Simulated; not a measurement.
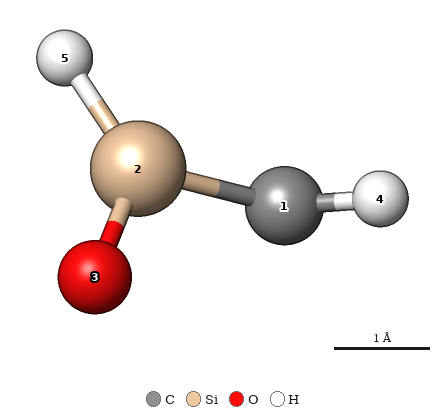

The structure (ball-and-stick view, seen at a tilt; atoms are numbered from 1 in the order of the input).

# CH₂OSi: single-point calculation

System: CH₂OSi.
Method: RKS B3LYP-D4/def2-TZVPP.

The geometry comes from this level: PBE0-D4/def2-TZVP.

## Output
```
Functional definition: B3LYP
  name "B3LYP"
  cite "Stephens, Devlin, Chabalowski & Frisch, J. Phys. Chem. 98, 11623 (1994) doi:10.1021/j100096a001"
  cite "Becke, Phys. Rev. A 38, 3098 (1988) doi:10.1103/PhysRevA.38.3098"
  cite "Lee, Yang & Parr, Phys. Rev. B 37, 785 (1988) doi:10.1103/PhysRevB.37.785"
  cite "Vosko, Wilk & Nusair, Can. J. Phys. 58, 1200 (1980) doi:10.1139/p80-159"
  parameter a0 = 0.2
  parameter ax = 0.72
  parameter ac = 0.81
  exchange = (1 - a0 - ax)*slater_x + ax*b88_x + a0*exact_x
  correlation = (1 - ac)*vwn_rpa_c + ac*lyp_c
740 factors; their error is unknown
mean field evaluation 1: about -10982.8642 eV, gradient 7.0e1 eV
mean field evaluation 2: about -10855.1448 eV, gradient 2.0e2 eV
mean field evaluation 4: about -10989.5738 eV, gradient 3.0e1 eV
mean field evaluation 8: about -10992.0329 eV, gradient 1.4e-1 eV
mean field evaluation 16: about -10992.0425 eV, gradient 3.1e-4 eV
mean field -10992.04250368 eV, -403.9501113364 hartree, gradient 6.6e-5 eV, S^2 0.000000; 0 other end points of the search recorded, 0 dependent functions left out
reference -10992.04272316 eV, -403.9501194019 hartree; 15, 15 occupied and 117, 117 virtual orbitals, 740 factors
Total energy: -10992.17711411 eV, -403.9550581785 hartree
```

This output came from the following input.

## Input
```yaml
crystal:
  periodic: [false, false, false]
  atoms:
    - {symbol: C, position_ang: [-0.858481, -0.316042, 0.764467]}
    - {symbol: Si, position_ang: [0.496125, 0.260527, -0.239165]}
    - {symbol: O, position_ang: [1.386916, -0.899584, -0.688367]}
    - {symbol: H, position_ang: [-1.797540, -0.761996, 0.432239]}
    - {symbol: H, position_ang: [0.772980, 1.717095, -0.269173]}
basis:
  gaussian: {orbitals: def2-TZVPP}
hamiltonian: {xc: {name: B3LYP}, dispersion: d4}
```

Run as:
```bash
dft run in.yaml --threads 2 --pin off --events-out ev --progress --plain --max-ram 4352MiB
```

## Key numbers

```csv
quantity,value
outcome,converged
total energy,−10992.1771 eV
mean-field energy,−10992.0427 eV
dispersion energy,−0.1344 eV
SCF solution under orbital rotations,stable
hardware,"2 threads of Arm Neoverse V1, 23 GiB of memory available, shared host"
wall time,1.5 s (CPU time 2.6 s)
peak memory,0.18 GiB
```
